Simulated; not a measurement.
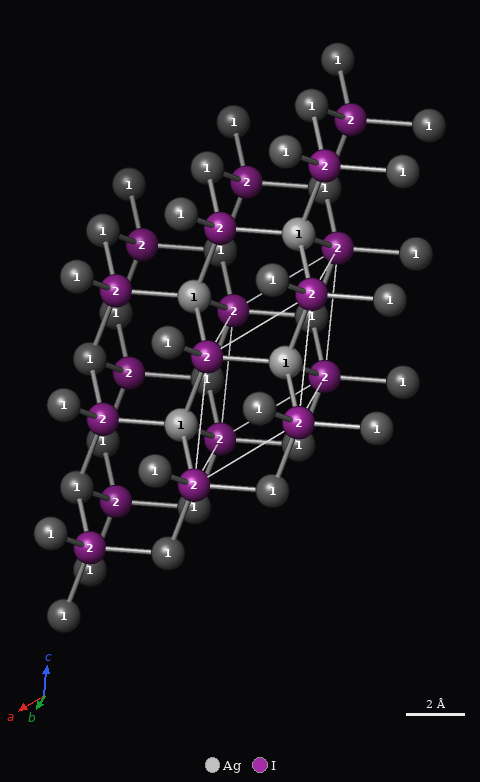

*The structure (ball-and-stick view of the cell of the calculation, repeated 2 × 1 × 2, seen at an oblique angle; neighbours outside the cell are drawn fainter; atoms are numbered from 1 in the order of the input).*

# Single-point calculation of AgI

The run: single-point calculation of AgI (2 atoms in the cell). Method and program: DFT LDA, scalar-relativistic, plane waves, PAW, no spin polarisation.

The structure derives from a Materials Project entry. Figures and captions count atoms from 1; the log counts them from 0 in places.

The input
```yaml
crystal:
  lattice:
    - [-2.2650946453, 2.2650946453, 3.1995922533]
    - [2.2650946453, -2.2650946453, 3.1995922533]
    - [2.2650946453, 2.2650946453, -3.1995922533]
  atoms:
    - { symbol: Ag, position: [0.25, 0.75, 0.5] }
    - { symbol: I, position: [0.0, 0.0, 0.0] }
basis:
  ecutwfc: 420
kpoints:
  mp_grid: { grid: [10, 10, 10] }
hamiltonian:
  xc: lda
  pseudopotentials: { kind: paw }
scf:
  occupations: { method: gaussian, width: 0.05 }
output:
  forces: true
  stress: true
  eigenvalues: true
  write_density: true
  write_potential: true
  elf: true
  volumetric_format: npy
```

Hardware: 1 thread of Arm Neoverse N1, 98 GiB of memory available, shared host.

Launch command:
```bash
dft run input.yaml --threads 1 --pin off --max-ram 2048MiB --backend cpu --events-out ev --progress --plain --runs-dir out
```

Log
```
Engine: dft, aarch64-unknown-linux-gnu
Pseudopotentials: kind: paw
Pseudopotential: Ag, paw, valence charge 19, recommended cutoff 420 eV (normal), Ag.paw
Pseudopotential: I, paw, valence charge 17, recommended cutoff 420 eV (normal), I.paw
Functional definition: SPW92
  exchange = slater_x
  correlation = pw_c
Crystal: 2 atoms, lattice volume = 65.664 Å³
Basis set: ecut = 420 eV, 1243 PW (Γ)
Bands: 22, of which v1, the nominal top of the filled ones, is band 18 counted from 1 (17 counted from 0)
Symmetry: 8 space group operations
Space group: I-4m2 (ITA 119), of the structure as read, at distance tolerance 4.0e-5 Å
k-points: 102 of 1000 (time reversal used)
Non-local potential: Ag, projectors of the file, l = 0: 3, l = 1: 2, l = 2: 2, l = 3: 1
Non-local potential: I, projectors of the file, l = 0: 2, l = 1: 2, l = 2: 2, l = 3: 2
PAW form: soft (Blöchl's): semilocal exchange-correlation on the pseudo side does not see the compensation charge
PAW frozen core: Ag, regenerated for the run's functional, and the local potential with it (the file was generated under x = pbe(κ = 0.804, μ = 0.2195149727645171), c = pbe(β = 0.06672455060314922))
PAW frozen core: I, regenerated for the run's functional, and the local potential with it (the file was generated under x = pbe(κ = 0.804, μ = 0.2195149727645171), c = pbe(β = 0.06672455060314922))
PAW one-centre angular grid: Ag, 590 points (default); XC on 64 Gauss nodes
PAW one-centre angular grid: I, 590 points (default); XC on 64 Gauss nodes
Initial density: superposition of atomic densities (neutral atoms: chi_scale 0, normalization atom), corrected by the library's trained network
Initial wavefunctions: pseudopotential atomic-orbital guess
Functional: x = slater, c = lda
SCF iter   1: F=—  HF=-14814.311758 eV  |F-HF|=—  |Δ(HF+E_count)|=         —  Δρ=7.35e-3  dr2=2.76e-2  ethr=1.77e-3  ⟨swp⟩=6.4  Hψ=11128  notcnv=0
preconditioner: auto → none  [insulator: Δε(μ)=0.978 eV  Ē_g=9.632 eV  σ=0.050 eV  W_gap=1.00  n_scr=14 (ndim 8)  ℏωp=19.4 eV  f_vac=0.210  D(μ)=0.00/eV (n_scr^D=0)  ε∞_Penn≈5.1]
SCF iter   2: F=—  HF=-14814.305014 eV  |F-HF|=—  |Δ(HF+E_count)|=   6.74e-3  Δρ=3.60e-3  dr2=5.58e-3  ethr=7.66e-5  ⟨swp⟩=2.1  Hψ=5211  notcnv=0
SCF iter   3: F=—  HF=-14814.303673 eV  |F-HF|=—  |Δ(HF+E_count)|=   1.34e-3  Δρ=1.62e-3  dr2=7.86e-4  ethr=1.55e-5  ⟨swp⟩=2.0  Hψ=3911  notcnv=0
SCF iter   4: F=—  HF=-14814.303565 eV  |F-HF|=—  |Δ(HF+E_count)|=   1.08e-4  Δρ=5.28e-4  dr2=8.14e-5  ethr=2.18e-6  ⟨swp⟩=2.1  Hψ=2667  notcnv=0
SCF iter   5: F=—  HF=-14814.303561 eV  |F-HF|=—  |Δ(HF+E_count)|=   4.89e-6  Δρ=5.61e-5  dr2=1.43e-6  ethr=2.26e-7  ⟨swp⟩=2.0  Hψ=3103  notcnv=0
SCF iter   6: F=-14814.303560 eV  HF=-14814.303560 eV  |F-HF|=4.28e-8  |Δ(HF+E_count)|=   1.05e-7  Δρ=1.11e-5  dr2=6.05e-8  ethr=2.78e-10  ⟨swp⟩=9.2  Hψ=16968  notcnv=0
SCF 1 converged in 6 iterations: F = -14814.303560 eV  dr2 = 6.05e-8
  greatest PAW one-centre occupation: 1.002 electrons in one spin orbital (limit 2), on the Ag atom at site 0 (counted from 0), in its partial waves of l = 0
SCF converged after 6 iterations
Free energy (F): -14814.303560 eV
Harris-Foulkes:  -14814.303560 eV  (|F-HF|=4.28e-8)
Internal energy: -14814.303560 eV  (E = F + TS)
E sigma→0 (E₀):  -14814.303560 eV
Fermi energy:    7.649983 eV
--- Per-component energies (eV) ---
  E_band       = -774.280467
  E_kinetic    = 718.380179
  E_local      = -5426.725821  (includes V_loc(G=0)·N_el)
  E_nonlocal   = 3.314995
  E_hartree    = 2564.660707
  E_xc         = -309.783723
  E_vxc        = -361.743158  (∫ρ·V_xc dr)
  E_paw        = -8432.823738  (= ΣΔE_a)
  E_vpaw       = -836.846418  (= ΣTr[D̂ρ^β])
  E_aug_tail   = 0.000328  (compensation charges beyond the density's cutoff)
  E_ewald      = -3932.832509
  E_core_change = 1.506023  (= ΣΔE_core)
  E_smearing   = -0.000000  (= −TS)
  E_closure    = -0.000000  (closes the sum)
  Σ components = -14814.303560   (vs F -14814.303560, Δ=0.00e0)
--- Forces (eV/Å), atoms counted from 1 ---
  atom   1  Ag     0.00000000     0.00000000     0.00000000
  atom   2  I     -0.00000000     0.00000000     0.00000000
  max |Σ_I F_I| component: 6.94e-18 eV/Å
--- Stress (GPa, compression-positive) ---
       -1.024368       0.000000       0.000000
        0.000000      -1.024368       0.000000
        0.000000       0.000000      -1.014150
  P = ⅓ Tr σ = -1.0210 GPa (-10.210 kbar)
--- Band table (eV; the first three rows and the last of 102) ---
  k-point 0: bands = ["-83.4797", "-47.0601", "-47.0601", "-47.0601", "-37.7958", "-37.7957", "-37.7957", "-37.7912", "-37.7910", "-6.0295", "2.6108", "2.6108", "2.6115", "3.8250", "3.8261", "7.1199", "7.1199", "7.1222", "8.1764", "12.7067", "12.7067", "12.7085"]
  k-point 1: bands = ["-83.4797", "-47.0601", "-47.0601", "-47.0601", "-37.7959", "-37.7957", "-37.7957", "-37.7913", "-37.7910", "-5.9900", "2.5662", "2.6446", "2.6457", "3.8069", "3.8350", "6.5764", "6.9092", "6.9120", "8.8730", "12.2451", "12.9929", "12.9959"]
  k-point 2: bands = ["-83.4797", "-47.0602", "-47.0602", "-47.0601", "-37.7959", "-37.7959", "-37.7957", "-37.7913", "-37.7910", "-5.8845", "2.4593", "2.7447", "2.7465", "3.7668", "3.8589", "5.8472", "6.4032", "6.4069", "9.9236", "11.4914", "13.7451", "13.7524"]
  k-point 101: bands = ["-83.4797", "-47.0603", "-47.0602", "-47.0602", "-37.7964", "-37.7956", "-37.7956", "-37.7911", "-37.7910", "-5.5917", "2.2627", "3.1490", "3.1490", "3.9220", "3.9497", "4.3116", "5.1671", "5.1671", "10.4189", "10.7980", "15.5176", "16.7516"]
```

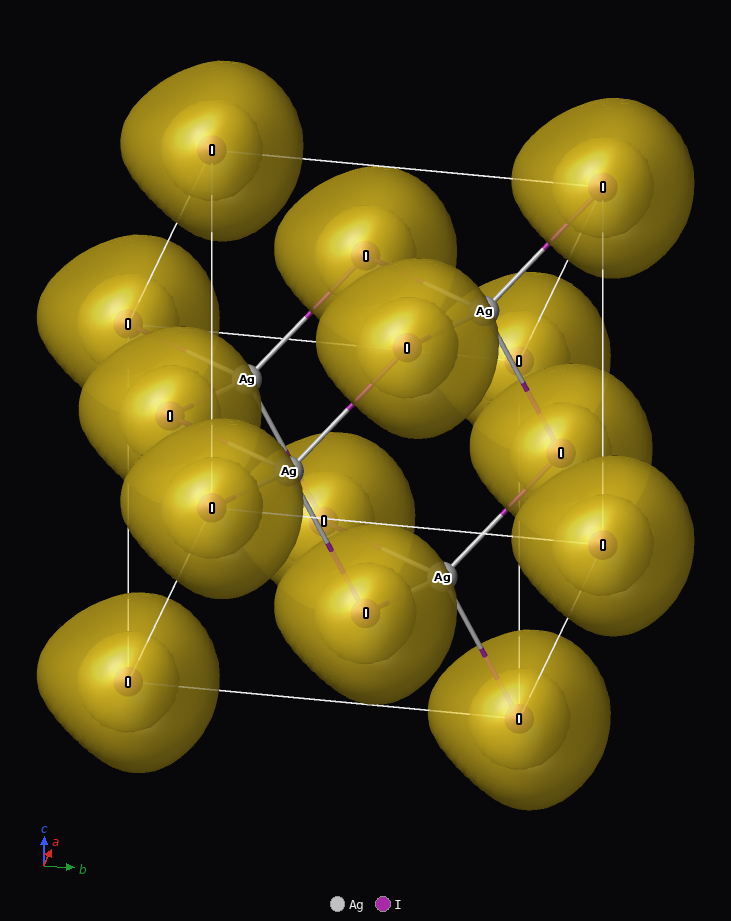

*Isosurface of the ELF at 0.6 (yellow), seen at an oblique angle. Core shells and regions of very low density are left out. Sticks mark near contacts. The outline is the cell set on symmetry axes.*

Along the contacts the grid gives the following. Ag–I (2.77 Å): the ELF peaks at about 0.65 in the valence shell of I, 1.1 Å from its nucleus, and drops to about 0.15 between the two atoms. The fields are those of the smooth PAW valence density.

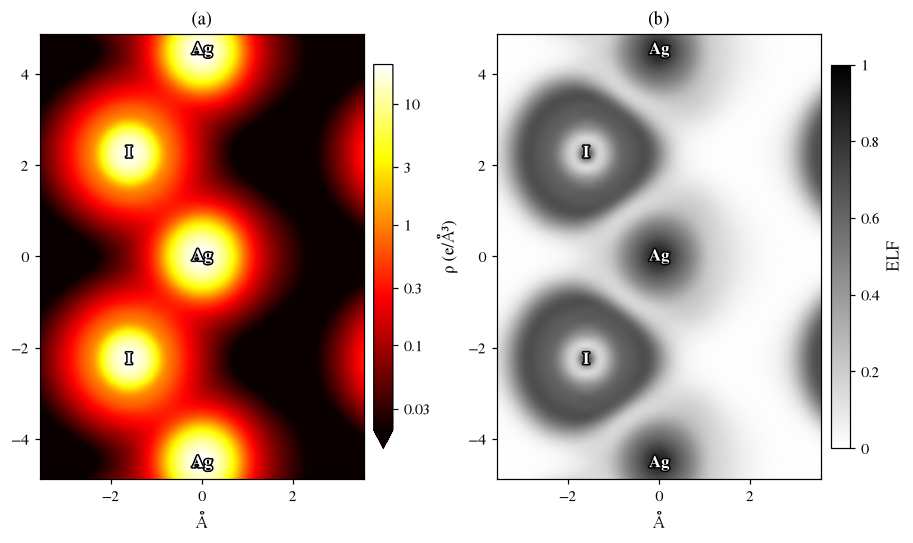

*(a) valence electron density; (b) ELF on the (101) plane of the conventional cell.*

The section cuts through Ag and I sites. Ag–I (2.77 Å): ρ is about 0.35 e/Å³ halfway; the ELF peaks at about 0.65 in the valence shell of I, 1.1 Å from its nucleus, and drops to about 0.15 between the two atoms. Away from the nuclei the density in this plane falls to 0.007 e/Å³ at its lowest. The strong features right at Ag lie inside the PAW spheres (semicore, d or f shells) and say nothing about bonding.

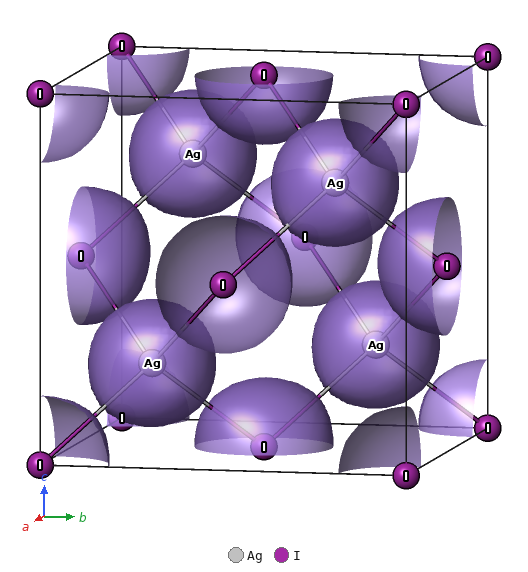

*Isosurface of the valence electron density at 0.4 e/Å³ (purple), seen slightly off an axis. Sticks mark near contacts. The outline is the cell set on symmetry axes.*

At this value the density breaks into separate islands; it holds about 85 % of the electrons treated as valence (semicore included). It is pinched off along the Ag–I (2.77 Å) contacts. On the grid the lowest density along these lines, outside the cores, is 0.34 e/Å³ (Ag–I, 2.77 Å).

Key numbers

```csv
quantity,value
outcome,converged
space group (tolerance 0.01 Å),I-4m2 (119)
electrons treated,36
free energy,−14814.3036 eV
Fermi energy,7.650 eV
gap on the k-point mesh,1.05 eV
pressure,−1.02 GPa
largest force (length of the vector),under 0.001 eV/Å
wall time,34 s
peak memory,0.41 GiB
```
